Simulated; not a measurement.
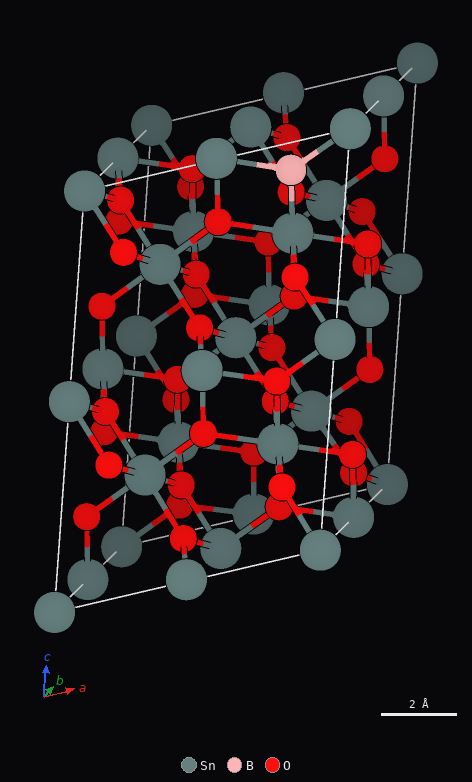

The input geometry (ball-and-stick view of the cell of the calculation, seen slightly off an axis). An atom can appear more than once, as a periodic image. Near neighbours in the periodic cell (some may lie outside the picture): Sn has 1 B at 2.05 to 2.09 Å and 5 O at 1.96 to 2.08 Å; Sn has 6 O at 2.02 to 2.13 Å; B has 3 Sn at 2.05 to 2.09 Å; O has 3 Sn at 1.96 to 2.13 Å.

**Run report: Sn₁₆BO₃₁, geometry relaxation (part 1 of 3)**

The run: geometry relaxation of Sn₁₆BO₃₁ (defect cell, 48 atoms in the cell). Method and program: DFT PBE, scalar-relativistic, plane waves, PAW, spin-polarised.

The structure derives from an entry of the Crystallography Open Database.

Input:
```yaml
crystal:
  lattice:
    - [-4.738, -4.738, 3.1865]
    - [-4.738, 4.738, 3.1865]
    - [-9.476, 0.0, -6.373]
  atoms:
    - { symbol: Sn, position: [0.0014885934, -0.0022975515, 7.38353e-05], spin: 0.5 }
    - { symbol: Sn, position: [0.25, 0.25, 0.75] }
    - { symbol: Sn, position: [0.5, 0.5, 0.0] }
    - { symbol: Sn, position: [0.5, 0.5, 0.5] }
    - { symbol: Sn, position: [0.75, 0.75, 0.25] }
    - { symbol: Sn, position: [0.75, 0.75, 0.75] }
    - { symbol: Sn, position: [0.0, 0.0, 0.5] }
    - { symbol: Sn, position: [0.25, 0.25, 0.25] }
    - { symbol: Sn, position: [0.7490146412, 0.2523777055, 0.7498797249], spin: 0.5 }
    - { symbol: Sn, position: [0.0, 0.5, 0.5] }
    - { symbol: Sn, position: [0.25, 0.75, 0.75] }
    - { symbol: Sn, position: [0.25, 0.75, 0.25] }
    - { symbol: Sn, position: [0.4977769173, -0.0047496107, 0.004668096], spin: 0.5 }
    - { symbol: Sn, position: [0.5, 0.0, 0.5] }
    - { symbol: Sn, position: [0.75, 0.25, 0.25] }
    - { symbol: Sn, position: [0.0, 0.5, 0.0] }
    - { symbol: B, position: [0.765602917, 0.0810022785, 0.9241424496], spin: 0.5 }
    - { symbol: O, position: [0.0213737366, 0.324937384, 0.6726081998] }
    - { symbol: O, position: [0.269675, 0.576775, 0.923225] }
    - { symbol: O, position: [0.269675, 0.576775, 0.423225] }
    - { symbol: O, position: [0.5220974936, 0.8286390024, 0.1738296946] }
    - { symbol: O, position: [0.519675, 0.826775, 0.673225] }
    - { symbol: O, position: [0.769675, 0.076775, 0.423225] }
    - { symbol: O, position: [0.019675, 0.326775, 0.173225] }
    - { symbol: O, position: [0.6769832639, 0.4803437611, 0.8225408538] }
    - { symbol: O, position: [0.923225, 0.730325, 0.576775] }
    - { symbol: O, position: [0.1700386181, 0.9863361866, 0.8312578361] }
    - { symbol: O, position: [0.173225, 0.980325, 0.326775] }
    - { symbol: O, position: [0.4183571325, 0.2302535176, 0.0775701521] }
    - { symbol: O, position: [0.423225, 0.230325, 0.576775] }
    - { symbol: O, position: [0.673225, 0.480325, 0.326775] }
    - { symbol: O, position: [0.9302588576, 0.7399741702, 0.0783499679] }
    - { symbol: O, position: [0.4799788647, 0.1709344725, 0.8295291279] }
    - { symbol: O, position: [0.730325, 0.423225, 0.576775] }
    - { symbol: O, position: [0.980325, 0.673225, 0.826775] }
    - { symbol: O, position: [0.980325, 0.673225, 0.326775] }
    - { symbol: O, position: [0.230325, 0.923225, 0.076775] }
    - { symbol: O, position: [0.230325, 0.923225, 0.576775] }
    - { symbol: O, position: [0.480325, 0.173225, 0.326775] }
    - { symbol: O, position: [0.730325, 0.423225, 0.076775] }
    - { symbol: O, position: [0.8230892613, 0.0292517797, 0.6692238202] }
    - { symbol: O, position: [0.076775, 0.269675, 0.423225] }
    - { symbol: O, position: [0.326775, 0.519675, 0.673225] }
    - { symbol: O, position: [0.326775, 0.519675, 0.173225] }
    - { symbol: O, position: [0.5757206143, 0.7742499713, 0.9210231181] }
    - { symbol: O, position: [0.576775, 0.769675, 0.423225] }
    - { symbol: O, position: [0.8314284194, 0.0240040931, 0.1709416489] }
    - { symbol: O, position: [0.0761808898, 0.2731371119, 0.9242280432] }
magnetization:
  spin_polarized: true
basis:
  ecutwfc: 420
  fft_grid_basis: typed
kpoints:
  mp_grid: { grid: [2, 2, 1] }
hamiltonian:
  xc: pbe
  pseudopotentials: { kind: paw }
scf:
  occupations: { method: gaussian, width: 0.05 }
output:
  forces: true
  stress: false
  eigenvalues: false
  bader: false
  write_density: false
  volumetric_format: npy
  populations: true
relax:
  adjacent_minimum: "off"
  max_steps: 30
  f_tol: 0.05
```

Hardware: 4 threads of Intel Xeon (Sapphire Rapids), 64 GiB of memory available, shared host.

Launched with:
```bash
dft run input.yaml --threads 4 --pin off --max-ram 10240MiB --backend cpu --events-out ev --progress --plain --runs-dir out
```

What the program printed:
```
settings of this run that can trade accuracy for cost: output.eigenvalues: false. Do not mix this run's numbers with those of runs without the same settings; the input reference describes each key
Engine: dft, x86_64-unknown-linux-gnu
Pseudopotentials: kind: paw
Pseudopotential: Sn, paw, valence charge 14, recommended cutoff 420 eV (normal), Sn.paw
Pseudopotential: B, paw, valence charge 3, recommended cutoff 420 eV (normal), B.paw
Pseudopotential: O, paw, valence charge 6, recommended cutoff 420 eV (normal), O.paw
Functional definition: PBE
  parameter kappa = 0.804
  parameter beta = 0.06672455060314922
  exchange = pbe_x(kappa = kappa, mu = beta*pi^2/3)
  correlation = pbe_c(beta = beta)
Crystal: 48 atoms, lattice volume = 572.261 Å³
Basis set: ecut = 420 eV, 11203 PW (Γ), exchange–correlation on 100×100×160 points (8 copies of the dense FFT grid, shifted against one another)
Bands: 256, of which v1, the nominal top of the filled ones, is band 207 counted from 1 (206 counted from 0)
Symmetry: 1 space group operations
Space group: P1 (ITA 1), of the structure as read, at distance tolerance 8.3e-5 Å
Magnetic group: BNS 1.1 (UNI 1), of the structure as read, at distance tolerance 8.3e-5 Å
k-points: 4
Non-local potential: Sn, projectors of the file, l = 0: 2, l = 1: 2, l = 2: 2, l = 3: 2
Non-local potential: B, projectors of the file, l = 0: 2, l = 1: 2, l = 2: 1
Non-local potential: O, projectors of the file, l = 0: 2, l = 1: 2, l = 2: 1
PAW form: soft (Blöchl's): semilocal exchange-correlation on the pseudo side does not see the compensation charge
PAW one-centre angular grid: Sn, 590 points (default); XC on 64 Gauss nodes
PAW one-centre angular grid: B, 110 points (default); XC on 64 Gauss nodes
PAW one-centre angular grid: O, 110 points (default); XC on 64 Gauss nodes
Initial density: superposition of atomic densities (chi_scale 0.1, normalization cell, long waves kept (reshape's long-wave potential 0.49 eV rms))
Starting moments: Σ|m| = 2 μB on 4 of 48 sites
Initial wavefunctions: pseudopotential atomic-orbital guess
Functional: x = pbe(κ = 0.804, μ = 0.2195149727645171), c = pbe(β = 0.06672455060314922)
SCF iter   1: F=—  HF=-114136.973861 eV  |F-HF|=—  |Δ(HF+E_count)|=         —  Δρ=4.87e-2 (↑4.45e-2 ↓4.87e-2)  dr2=6.74e1  dr2_m=5.44e-1  M=0.563 μB ∫|m|=0.734 μB  β_m=0.30  ethr=3.10e-3  ⟨swp⟩=5.8  Hψ=8216  notcnv=0  defer=74
preconditioner: auto → Kerker (q_TF=auto, 2.584 Å⁻¹)  [metal: Δε(μ)=0.010 eV  Ē_g=19.993 eV  σ=0.050 eV  W_gap=0.12  n_scr=150 (ndim 8)  ℏωp=31.5 eV  f_vac=0.000  D(μ)=22.48/eV (n_scr^D=180)]
spin=Collinear: Kerker preconditioning applied to the charge; magnetization (m = ρ↑ − ρ↓) channel mixes plain (no charge-response kernel on spin).
SCF iter   2: F=—  HF=-114130.239789 eV  |F-HF|=—  |Δ(HF+E_count)|=    6.73e0  Δρ=3.40e-2 (↑3.06e-2 ↓3.40e-2)  dr2=2.74e1  dr2_m=2.63e-1  M=0.399 μB ∫|m|=0.473 μB  β_m=0.30  ethr=3.10e-3  ⟨swp⟩=2.2  Hψ=2418  notcnv=0  defer=349
preconditioner: auto → Resta (q_TF=auto, 2.584 Å⁻¹)  ε∞=3.5  [insulator: Δε(μ)=0.054 eV  Ē_g=19.932 eV  σ=0.050 eV  W_gap=0.55  n_scr=150 (ndim 8)  ℏωp=31.5 eV  f_vac=0.000  D(μ)=8.88/eV (n_scr^D=38)  ε∞_Penn≈3.5]
spin=Collinear: Resta preconditioning applied to the charge; magnetization (m = ρ↑ − ρ↓) channel mixes plain (no charge-response kernel on spin).
SCF iter   3: F=—  HF=-114125.226689 eV  |F-HF|=—  |Δ(HF+E_count)|=    5.01e0  Δρ=1.50e-2 (↑1.29e-2 ↓1.50e-2)  dr2=5.21e0  dr2_m=1.28e-1  M=0.318 μB ∫|m|=0.349 μB  β_m=0.30  ethr=3.10e-3  ⟨swp⟩=3.0  Hψ=3471  notcnv=0  defer=349
SCF iter   4: F=—  HF=-114124.562654 eV  |F-HF|=—  |Δ(HF+E_count)|=   6.64e-1  Δρ=8.63e-3 (↑8.08e-3 ↓8.63e-3)  dr2=1.52e0  dr2_m=6.29e-2  M=0.340 μB ∫|m|=0.358 μB  β_m=0.30  ethr=1.26e-3  ⟨swp⟩=2.2  Hψ=2357  notcnv=0  defer=349
SCF iter   5: F=—  HF=-114124.389990 eV  |F-HF|=—  |Δ(HF+E_count)|=   1.73e-1  Δρ=4.05e-3 (↑4.05e-3 ↓3.63e-3)  dr2=1.81e-1  dr2_m=3.15e-2  M=0.466 μB ∫|m|=0.477 μB  β_m=0.30  ethr=3.69e-4  ⟨swp⟩=3.2  Hψ=2632  notcnv=0  defer=350
SCF iter   6: F=—  HF=-114124.424830 eV  |F-HF|=—  |Δ(HF+E_count)|=   3.48e-2  Δρ=2.27e-3 (↑2.27e-3 ↓2.10e-3)  dr2=2.79e-2  dr2_m=1.58e-2  M=0.413 μB ∫|m|=0.425 μB  β_m=0.30  ethr=4.39e-5  ⟨swp⟩=2.4  Hψ=3381  notcnv=0  defer=350
SCF iter   7: F=—  HF=-114124.436460 eV  |F-HF|=—  |Δ(HF+E_count)|=   1.16e-2  Δρ=1.37e-3 (↑1.35e-3 ↓1.37e-3)  dr2=6.54e-3  dr2_m=8.18e-3  M=0.447 μB ∫|m|=0.459 μB  β_m=1.00  ethr=6.76e-6  ⟨swp⟩=2.0  Hψ=2518  notcnv=0  defer=350
SCF iter   8: F=—  HF=-114124.440978 eV  |F-HF|=—  |Δ(HF+E_count)|=   4.52e-3  Δρ=5.06e-4 (↑5.06e-4 ↓4.30e-4)  dr2=2.63e-3  dr2_m=5.61e-4  M=0.504 μB ∫|m|=0.523 μB  β_m=1.00  ethr=1.58e-6  ⟨swp⟩=2.0  Hψ=2577  notcnv=0  defer=350
SCF iter   9: F=—  HF=-114124.442708 eV  |F-HF|=—  |Δ(HF+E_count)|=   1.73e-3  Δρ=2.95e-4 (↑2.92e-4 ↓2.95e-4)  dr2=5.93e-4  dr2_m=2.71e-4  M=0.545 μB ∫|m|=0.569 μB  β_m=1.00  ethr=6.36e-7  ⟨swp⟩=2.0  Hψ=2783  notcnv=0  defer=350
SCF iter  10: F=—  HF=-114124.443443 eV  |F-HF|=—  |Δ(HF+E_count)|=   7.35e-4  Δρ=3.47e-4 (↑3.47e-4 ↓3.09e-4)  dr2=8.50e-4  dr2_m=3.70e-4  M=0.599 μB ∫|m|=0.626 μB  β_m=1.00  ethr=1.44e-7  ⟨swp⟩=2.0  Hψ=2837  notcnv=0  defer=350
SCF iter  11: F=—  HF=-114124.443842 eV  |F-HF|=—  |Δ(HF+E_count)|=   3.99e-4  Δρ=2.20e-4 (↑2.20e-4 ↓2.05e-4)  dr2=1.55e-4  dr2_m=2.01e-4  M=0.633 μB ∫|m|=0.665 μB  β_m=1.00  ethr=1.44e-7  ⟨swp⟩=2.2  Hψ=3054  notcnv=0  defer=350
SCF iter  12: F=—  HF=-114124.444272 eV  |F-HF|=—  |Δ(HF+E_count)|=   4.30e-4  Δρ=2.97e-4 (↑2.97e-4 ↓2.51e-4)  dr2=2.82e-4  dr2_m=3.34e-4  M=0.684 μB ∫|m|=0.717 μB  β_m=1.00  ethr=3.76e-8  ⟨swp⟩=3.0  Hψ=3449  notcnv=0  defer=350
SCF iter  13: F=—  HF=-114124.444812 eV  |F-HF|=—  |Δ(HF+E_count)|=   5.40e-4  Δρ=2.83e-4 (↑2.12e-4 ↓2.83e-4)  dr2=1.32e-4  dr2_m=2.93e-4  M=0.722 μB ∫|m|=0.758 μB  β_m=1.00  ethr=3.76e-8  ⟨swp⟩=3.0  Hψ=3981  notcnv=0  defer=350
SCF iter  14: F=—  HF=-114124.446067 eV  |F-HF|=—  |Δ(HF+E_count)|=   1.26e-3  Δρ=7.24e-4 (↑7.24e-4 ↓5.87e-4)  dr2=2.95e-3  dr2_m=1.63e-3  M=0.845 μB ∫|m|=0.879 μB  β_m=1.00  ethr=3.20e-8  ⟨swp⟩=3.0  Hψ=3947  notcnv=0  defer=350
SCF iter  15: F=—  HF=-114124.449720 eV  |F-HF|=—  |Δ(HF+E_count)|=   3.65e-3  Δρ=1.04e-3 (↑1.04e-3 ↓8.18e-4)  dr2=1.01e-2  dr2_m=2.37e-3  M=0.975 μB ∫|m|=1.013 μB  β_m=1.00  ethr=3.20e-8  ⟨swp⟩=3.0  Hψ=4175  notcnv=0  defer=350
SCF iter  16: F=—  HF=-114124.451832 eV  |F-HF|=—  |Δ(HF+E_count)|=   2.11e-3  Δρ=6.52e-4 (↑6.52e-4 ↓5.67e-4)  dr2=5.28e-3  dr2_m=7.62e-4  M=0.999 μB ∫|m|=1.046 μB  β_m=0.30  ethr=3.20e-8  ⟨swp⟩=3.1  Hψ=4257  notcnv=0  defer=350
Mixer restart at iter 16: flushing history
spin-set hold released at iteration 16 (site moments' squared step at or under half its running peak, from the soft ceiling on): the magnetisation degrees of freedom join the quasi-Newton model from the next iteration; the mixer history was flushed
SCF iter  17: F=—  HF=-114124.451851 eV  |F-HF|=—  |Δ(HF+E_count)|=   1.93e-5  Δρ=4.49e-4 (↑4.49e-4 ↓4.48e-4)  dr2=1.05e-3  dr2_m=7.36e-4  M=0.999 μB ∫|m|=1.048 μB  β_m=0.48  ethr=3.20e-8  ⟨swp⟩=3.0  Hψ=3975  notcnv=0  defer=350
SCF iter  18: F=—  HF=-114124.453136 eV  |F-HF|=—  |Δ(HF+E_count)|=   1.29e-3  Δρ=4.17e-4 (↑2.30e-4 ↓4.17e-4)  dr2=4.66e-4  dr2_m=4.83e-4  M=1.000 μB ∫|m|=1.052 μB  β_m=0.73  ethr=3.20e-8  ⟨swp⟩=3.0  Hψ=4085  notcnv=0  defer=350
SCF iter  19: F=—  HF=-114124.453985 eV  |F-HF|=—  |Δ(HF+E_count)|=   8.48e-4  Δρ=3.60e-4 (↑9.58e-5 ↓3.60e-4)  dr2=5.75e-4  dr2_m=2.32e-4  M=1.000 μB ∫|m|=1.055 μB  β_m=0.87  ethr=3.20e-8  ⟨swp⟩=3.0  Hψ=4161  notcnv=0  defer=350
SCF iter  20: F=—  HF=-114124.454428 eV  |F-HF|=—  |Δ(HF+E_count)|=   4.44e-4  Δρ=1.04e-4 (↑8.31e-5 ↓1.04e-4)  dr2=1.61e-4  dr2_m=6.97e-6  M=1.000 μB ∫|m|=1.057 μB  β_m=0.74  ethr=3.20e-8  ⟨swp⟩=3.2  Hψ=4182  notcnv=0  defer=350
SCF iter  21: F=—  HF=-114124.454405 eV  |F-HF|=—  |Δ(HF+E_count)|=   2.33e-5  Δρ=3.21e-5 (↑2.39e-5 ↓3.21e-5)  dr2=1.28e-5  dr2_m=9.06e-7  M=1.000 μB ∫|m|=1.057 μB  β_m=0.70  ethr=1.51e-8  ⟨swp⟩=2.5  Hψ=6489  notcnv=0
SCF iter  22: F=-114124.454405 eV  HF=-114124.454405 eV  |F-HF|=1.51e-7  |Δ(HF+E_count)|=   1.88e-8  Δρ=8.44e-6 (↑7.04e-6 ↓8.44e-6)  dr2=7.24e-7  dr2_m=1.44e-7  M=1.000 μB ∫|m|=1.057 μB  ethr=3.10e-9  ⟨swp⟩=3.4  Hψ=4502  notcnv=0
SCF 1 converged in 22 iterations: F = -114124.454405 eV  dr2 = 7.24e-7
  greatest PAW one-centre occupation: 0.996 electrons in one spin orbital (limit 2), on the Sn atom at site 0 (counted from 0), in its partial waves of l = 2
relax step   1: F+E_penalty+E_count = -114124.45440533 eV  Δ(F+E_penalty+E_count) = +0.000e0 eV  max|allowed force component| = 2.449e0 eV/Å  Δτ_max = 0.0000 Å  (22 SCF iters, dr2 threshold 6.25e-5 eV, accepted)
Initial density: handed on by an earlier stage of this run
Starting moments: Σ|m| = 2 μB on 4 of 48 sites; this step starts from the density that it was given
Initial wavefunctions: those handed on with the density
iter 1 solved again at ethr=1.24e-4 eV; its pass at ethr=3.10e-3 eV (dr2=5.10e-1 eV) is discarded
SCF iter   1: F=—  HF=-114125.483392 eV  |F-HF|=—  |Δ(HF+E_count)|=         —  Δρ=6.86e-3 (↑5.21e-3 ↓6.86e-3)  dr2=5.26e-1  dr2_m=2.46e-2  M=1.000 μB ∫|m|=1.063 μB  β_m=0.30  ethr=1.24e-4  ⟨swp⟩=1.1  Hψ=8045  notcnv=0  defer=346
preconditioner: auto → Resta (q_TF=auto, 2.584 Å⁻¹)  ε∞=3.6  [insulator: Δε(μ)=0.100 eV  Ē_g=19.692 eV  σ=0.050 eV  W_gap=0.84  n_scr=150 (ndim 8)  ℏωp=31.5 eV  f_vac=0.022  D(μ)=2.96/eV (n_scr^D=10)  ε∞_Penn≈3.6]
spin=Collinear: Resta preconditioning applied to the charge; magnetization (m = ρ↑ − ρ↓) channel mixes plain (no charge-response kernel on spin).
SCF iter   2: F=—  HF=-114125.396563 eV  |F-HF|=—  |Δ(HF+E_count)|=   8.68e-2  Δρ=4.59e-3 (↑3.47e-3 ↓4.59e-3)  dr2=1.92e-1  dr2_m=1.26e-2  M=1.000 μB ∫|m|=1.062 μB  β_m=0.54  ethr=1.24e-4  ⟨swp⟩=2.0  Hψ=2845  notcnv=0  defer=346
SCF iter   3: F=—  HF=-114125.358780 eV  |F-HF|=—  |Δ(HF+E_count)|=   3.78e-2  Δρ=1.03e-3 (↑8.12e-4 ↓1.03e-3)  dr2=1.11e-2  dr2_m=9.49e-4  M=1.000 μB ∫|m|=1.064 μB  β_m=0.64  ethr=4.66e-5  ⟨swp⟩=2.0  Hψ=3805  notcnv=0  defer=346
SCF iter   4: F=—  HF=-114125.359760 eV  |F-HF|=—  |Δ(HF+E_count)|=   9.80e-4  Δρ=3.95e-4 (↑3.67e-4 ↓3.95e-4)  dr2=2.64e-3  dr2_m=7.64e-5  M=1.000 μB ∫|m|=1.066 μB  β_m=0.62  ethr=2.70e-6  ⟨swp⟩=2.1  Hψ=2985  notcnv=0  defer=346
SCF iter   5: F=—  HF=-114125.359577 eV  |F-HF|=—  |Δ(HF+E_count)|=   1.82e-4  Δρ=1.37e-4 (↑1.04e-4 ↓1.37e-4)  dr2=2.59e-4  dr2_m=1.30e-5  M=1.000 μB ∫|m|=1.067 μB  β_m=0.66  ethr=6.38e-7  ⟨swp⟩=2.0  Hψ=2658  notcnv=0  defer=346
iter 6 did not close the SCF: its close was put off for a magnetic moment that had not settled (scf_convergence_deferred on its scf_iter line)
SCF iter   6: F=-114125.359589 eV  HF=-114125.359599 eV  |F-HF|=1.00e-5  |Δ(HF+E_count)|=   2.12e-5  Δρ=5.66e-5 (↑5.43e-5 ↓5.66e-5)  dr2=4.86e-5  dr2_m=2.13e-6  M=1.000 μB ∫|m|=1.067 μB  β_m=0.66  ethr=2.42e-8  ⟨swp⟩=2.1  Hψ=6500  notcnv=0
SCF iter   7: F=-114125.359609 eV  HF=-114125.359608 eV  |F-HF|=1.17e-6  |Δ(HF+E_count)|=   9.63e-6  Δρ=1.94e-5 (↑1.81e-5 ↓1.94e-5)  dr2=6.04e-6  dr2_m=2.90e-7  M=1.000 μB ∫|m|=1.067 μB  ethr=1.18e-8  ⟨swp⟩=1.8  Hψ=4917  notcnv=0
SCF 2 converged in 7 iterations: F = -114125.359609 eV  dr2 = 6.04e-6
  greatest PAW one-centre occupation: 0.996 electrons in one spin orbital (limit 2), on the Sn atom at site 11 (counted from 0), in its partial waves of l = 2
relax step   2: F+E_penalty+E_count = -114125.35960931 eV  Δ(F+E_penalty+E_count) = -9.052e-1 eV  max|allowed force component| = 5.340e-1 eV/Å  Δτ_max = 0.1205 Å  (7 SCF iters, dr2 threshold 1.00e-4 eV, accepted)
[... from here on the SCF iterations and repeated set-up lines of each step are left out, up to the last step ...]
SCF 3 converged in 10 iterations: F = -114125.534787 eV  dr2 = 1.39e-7
relax step   3: F+E_penalty+E_count = -114125.53478658 eV  Δ(F+E_penalty+E_count) = -1.752e-1 eV  max|allowed force component| = 6.596e-1 eV/Å  Δτ_max = 0.0705 Å  (10 SCF iters, dr2 threshold 1.78e-5 eV, accepted)
SCF 4 converged in 8 iterations: F = -114125.492326 eV  dr2 = 7.28e-7
relax step   4: F+E_penalty+E_count = -114125.49232628 eV  Δ(F+E_penalty+E_count) = +4.246e-2 eV  max|allowed force component| = 1.033e0 eV/Å  Δτ_max = 0.0926 Å  (8 SCF iters, dr2 threshold 2.72e-5 eV, rejected (line search))
SCF 5 converged in 10 iterations: F = -114125.593638 eV  dr2 = 1.79e-9
relax step   5: F+E_penalty+E_count = -114125.59363754 eV  Δ(F+E_penalty+E_count) = -5.885e-2 eV  max|allowed force component| = 1.075e-1 eV/Å  Δτ_max = 0.0368 Å  (10 SCF iters, accepted)
SCF 6 converged in 9 iterations: F = -114125.599040 eV  dr2 = 3.95e-9
relax step   6: F+E_penalty+E_count = -114125.59903986 eV  Δ(F+E_penalty+E_count) = -5.402e-3 eV  max|allowed force component| = 6.724e-2 eV/Å  Δτ_max = 0.0142 Å  (9 SCF iters, accepted)
SCF 7 converged in 9 iterations: F = -114125.602726 eV  dr2 = 2.18e-9
```

Cost: the run behind this (48 atoms in its input) needed 5.9 min of wall time on 4 threads of Intel Xeon Platinum 8488C (Sapphire Rapids). The machine was shared with other jobs. The program was a development build.
